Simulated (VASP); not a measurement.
# Al on the Si site in a supercell of Si, part 2 of 2

How easily does Al on the Si site form in Si? The host is relaxed first, then a supercell is run with and without the defect.

VASP 6.6.1, plane waves and PAW; the level of theory is named at each step.

So far. Step 6 (The defect cell, spin collinear, charge 0): Levels at the Fermi energy are partly filled: the carrier is shared among close levels or spread over a band.

## (7) The defect cell, charge -1

This step: PBEsol; plane waves and PAW (Al, Si) (VASP 6.6.1).

This cell carries charge -1, set by NELECT and balanced by a uniform background.

Contents of INCAR:

```
SYSTEM = AlSi63
PREC = Normal
ENCUT = 300
EDIFF = 1E-05
NELM = 120
ISMEAR = 0
SIGMA = 0.05
LREAL = Auto
ALGO = Fast
GGA = PS
NELECT = 256
LORBIT = 11
LWAVE = True
LCHARG = .FALSE.
KPAR = 4
NCORE = 2
IBRION = 2
NSW = 50
ISIF = 2
EDIFFG = -0.03
POTIM = 0.4
MAXMIX = 40
ISYM = 0
```

Contents of POSCAR:

```
AlSi63
1.0
   10.8774530944      0.0000000000      0.0000000000
    0.0000000000     10.8774530944      0.0000000000
    0.0000000000      0.0000000000     10.8774530944
Al Si
1 63
Direct
    0.5009531200      0.0022660200      0.0009113400
    0.7500000000      0.2500000000      0.0000000000
    0.7500000000      0.0000000000      0.2500000000
    0.0000000000      0.0000000000      0.0000000000
    0.2500000000      0.2500000000      0.0000000000
    0.5000000000      0.5000000000      0.0000000000
    0.7500000000      0.7500000000      0.0000000000
    0.2500000000      0.0000000000      0.2500000000
    0.5000000000      0.2500000000      0.2500000000
    0.7500000000      0.5000000000      0.2500000000
    0.5000000000      0.0000000000      0.5000000000
    0.7500000000      0.2500000000      0.5000000000
    0.7500000000      0.0000000000      0.7500000000
    0.0000000000      0.5000000000      0.0000000000
    0.2500000000      0.7500000000      0.0000000000
    0.0000000000      0.2500000000      0.2500000000
    0.2500000000      0.5000000000      0.2500000000
    0.5000000000      0.7500000000      0.2500000000
    0.0000000000      0.0000000000      0.5000000000
    0.2500000000      0.2500000000      0.5000000000
    0.5000000000      0.5000000000      0.5000000000
    0.7500000000      0.7500000000      0.5000000000
    0.2500000000      0.0000000000      0.7500000000
    0.5000000000      0.2500000000      0.7500000000
    0.7500000000      0.5000000000      0.7500000000
    0.0000000000      0.7500000000      0.2500000000
    0.0000000000      0.5000000000      0.5000000000
    0.2500000000      0.7500000000      0.5000000000
    0.0000000000      0.2500000000      0.7500000000
    0.2500000000      0.5000000000      0.7500000000
    0.5000000000      0.7500000000      0.7500000000
    0.0000000000      0.7500000000      0.7500000000
    0.6246175900      0.1250910100      0.1210688900
    0.8750000000      0.3750000000      0.1250000000
    0.8750000000      0.1250000000      0.3750000000
    0.1250000000      0.1250000000      0.1250000000
    0.3750000000      0.3750000000      0.1250000000
    0.6250000000      0.6250000000      0.1250000000
    0.8750000000      0.8750000000      0.1250000000
    0.3750000000      0.1250000000      0.3750000000
    0.6250000000      0.3750000000      0.3750000000
    0.8750000000      0.6250000000      0.3750000000
    0.6250000000      0.1250000000      0.6250000000
    0.8750000000      0.3750000000      0.6250000000
    0.8750000000      0.1250000000      0.8750000000
    0.1250000000      0.6250000000      0.1250000000
    0.3750179700      0.8719003800      0.1219858000
    0.1250000000      0.3750000000      0.3750000000
    0.3750000000      0.6250000000      0.3750000000
    0.6250000000      0.8750000000      0.3750000000
    0.1250000000      0.1250000000      0.6250000000
    0.3750000000      0.3750000000      0.6250000000
    0.6250000000      0.6250000000      0.6250000000
    0.8750000000      0.8750000000      0.6250000000
    0.3732642400      0.1256385100      0.8769310200
    0.6250000000      0.3750000000      0.8750000000
    0.8750000000      0.6250000000      0.8750000000
    0.1250000000      0.8750000000      0.3750000000
    0.1250000000      0.6250000000      0.6250000000
    0.3750000000      0.8750000000      0.6250000000
    0.1250000000      0.3750000000      0.8750000000
    0.3750000000      0.6250000000      0.8750000000
    0.6228497600      0.8752398900      0.8707120500
    0.1250000000      0.8750000000      0.8750000000
```

Contents of KPOINTS:

```
Automatic mesh
0
Gamma
2 2 2
0 0 0
```

Potentials, in the order of the species: Al and Si (PBE family, release 64).

Started as:

```bash
$ mpirun -np 8 vasp_std
```

Run time: 17 min. Hardware: 8 MPI ranks of AMD EPYC 7R43, shared host; peak memory 3.2 GiB; 2.3 h of CPU time.

The steps of the relaxation:

```tsv
step	energy less that of the first step (eV)	largest force (eV/Å)
1	0.0000	1.3861
2	-0.1312	0.3664
3	-0.1418	0.2849
4	-0.1570	0.1052
5	-0.1600	0.0997
6	-0.1629	0.0398
7	-0.1637	0.0448
8	-0.1647	0.0225
```

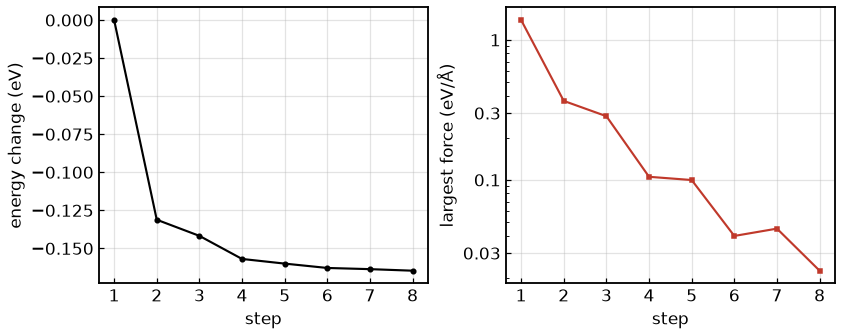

Energy and largest force along the relaxation.

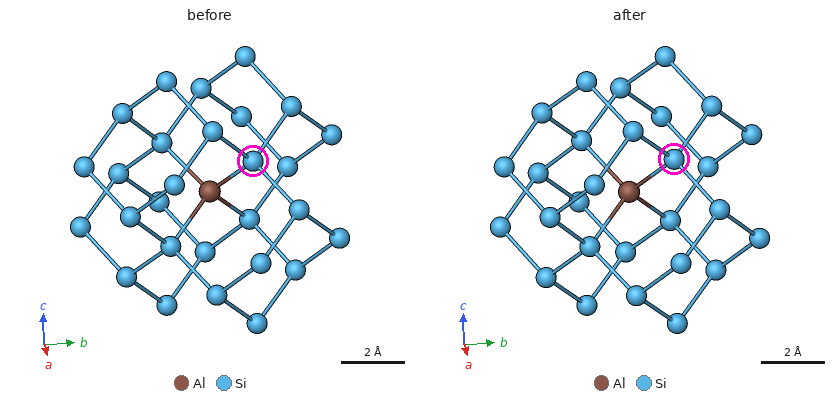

Before and after: the atoms that start within 5 Å of the centre. Si33, which moves most, is ringed if it is among them.

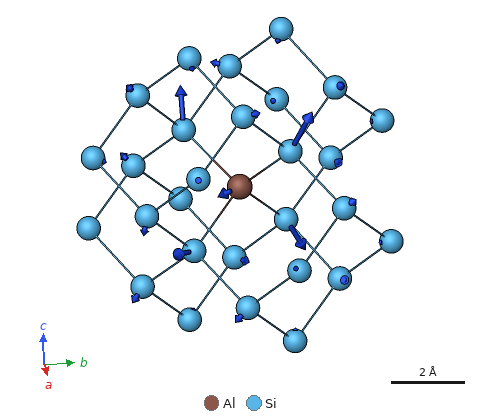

Displacements in the relaxation near the centre, exaggerated; the longest in the cell stands for 0.08 Å.

The atoms that moved most (Å):

```tsv
atom	dx	dy	dz	length
Si33	0.036	0.031	0.068	0.083
Si47	-0.029	-0.001	0.057	0.064
Si63	0.050	-0.032	0.008	0.059
Si55	-0.017	0.026	-0.049	0.058
Al1	-0.011	-0.024	-0.014	0.030
Si31	0.010	-0.011	-0.013	0.019
Si5	-0.012	0.011	-0.011	0.019
Si13	0.008	-0.012	-0.011	0.019
```

Numbers from this step:

| Item | Value |
| --- | --- |
| electronic cycles | 57 |
| electrons | 256 |
| free energy (TOTEN) | -359.1566 eV |
| Fermi energy | 6.037 eV |

The run ended after 8 ionic steps, 0.165 eV below its first step, once the forces on the free atoms met EDIFFG = -0.03.

The 4 first neighbours (Si) lie 2.36 Å from the site in the perfect crystal and 2.41 Å on average after the relaxation (+2.3 %).

## (8) Formation energies

This step: point defect, PBEsol; plane waves and PAW (VASP 6.6.1).

Derived from the runs above.

Numbers from this step:

| Item | Value |
| --- | --- |
| formation energy of the neutral defect | 0.9649 eV |
| gap of the host | 0.5103 eV |
| dielectric constant in the correction | 15.49 |

Formation energy by charge state (Si from its element, Al from its element; gap 0.51 eV):

```tsv
charge	at valence top (eV)	at conduction bottom (eV)	correction included (eV)
0	0.96	0.96	0.00
−1	1.07	0.56	0.08
```

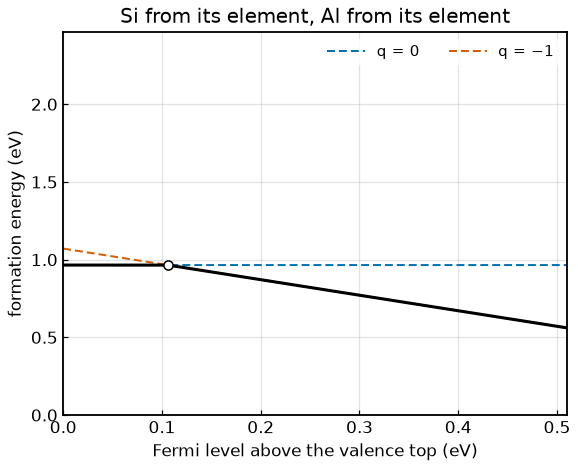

Formation energy against Fermi level; the thick line follows the lowest charge state and circles mark the transition levels.

The formation energy is the energy of the relaxed defect cell less that of the perfect cell, with each removed atom booked to its reference and each added atom taken from it. For charge q, q times the Fermi level (the perfect cell's valence-band top plus E_F) and an image-charge term are added.

References, in eV an atom: Al -4.096 (crystal Fm-3m) and Si -5.743 (the host). They were run at the supercell's cutoff and functional, without U, and count both elements from their own phases.

By charge state:

```tsv
charge	formation energy, Fermi level at the valence-band top (eV)	of which image charge (eV)	shift of the far core potentials (eV)	moment (μB)	largest move from the displaced start (Å)
-1	1.071	0.083	-0.051	no spin	0.08
0	0.965	0.000	-0.066	0.00	0.10
```

The image-charge term is the point-charge Madelung energy over a dielectric constant of 15.49 (electrons and ions), scaled by 1 − (1 − 1/ε)/3. The potential shift aligns the single-particle levels and is not added to the energies; levels within 0.4 eV of an edge, or in cells whose shift exceeds 0.2 eV, are left out, since at this cell size they may be band states; some may be the defect's own.

Levels between neighbouring charges run, above the valence-band top: (0/-1) at 0.11 eV. The gap of the perfect cell on its mesh is 0.51 eV; a level outside it means that one of its two charges is never the lower one for a Fermi level in the gap. Without the image-charge terms (0/-1) would lie at 0.02 eV, next to a band edge, so this level is mostly the correction.

## (9) What came out

```yaml
formation_energy_at_charge_minus_1: 1.071 eV
formation_energy_at_charge_0: 0.965 eV
gap_of_the_host: 0.510 eV
```

What this shows: Al on the Si site costs 1.07 eV at charge -1 and 0.96 eV at charge 0 with the Fermi level at the valence-band top, with every exchanged atom at the energy of its element. At charge 0: The 4 first neighbours (Si) lie 2.36 Å from the site in the perfect crystal and 2.42 Å on average after the relaxation (+2.6 %). At charge -1: The 4 first neighbours (Si) lie 2.36 Å from the site in the perfect crystal and 2.41 Å on average after the relaxation (+2.3 %). With the Fermi level at the valence-band top the lowest of the charge states run is 0, and at the conduction-band bottom -1. Semilocal functionals make the gap too small, so transition levels near the band edges are uncertain. At charge 0 the unpaired carrier holds well under 1 μB and is spread over several levels, so that state is not a localised one at this level and the charge correction does not strictly apply between it and its neighbours. The supercell of 64 atoms is small, so interactions between images remain.

Calculation against experiment:

| quantity | measured | PBEsol |
| --- | --- | --- |
| lattice constant a (Å) | 5.431 | 5.439 (+0.1 %) |
| band gap (gap on the k-mesh) (eV) | 1.12 | 0.46 (-0.66 eV) |

Measured values from pmc:9142567 (2022) and pmc:6179974 (2018).

**Verdict.** The lattice constant a is off by +0.1 %: good agreement. The band gap is off by -0.66 eV. Local and semilocal functionals usually give gaps below the measured ones. The computed gap is read on a k-mesh, which can miss the band edges. An optical gap can lie under the band gap by the exciton's binding. Zero-point and thermal motion shift the measured gap. The grades are ours: good and fair within 0.7 and 1.5 % for the lattice constant a. For lattice constants the calculation has a static lattice, without zero-point motion or thermal expansion.

[Lines on the potential files, build, host, timing and source positions are cut from VASP's logs without a mark.]

[Logs are printed without paths, hosts, clocks, repeated set-up lines and the standing remarks that a program may print on its own settings, such as how far it seeks lower states.]

[Hosts, paths, dates, database ids (printed as entryN), source tags and the programs' standing remarks are cut or masked in the printed files.]

[Runs that stopped without an error message from VASP are left out.]

[In band tables of VASP the shares of atoms and orbitals are scaled to a sum of 1 inside the atoms' spheres.]
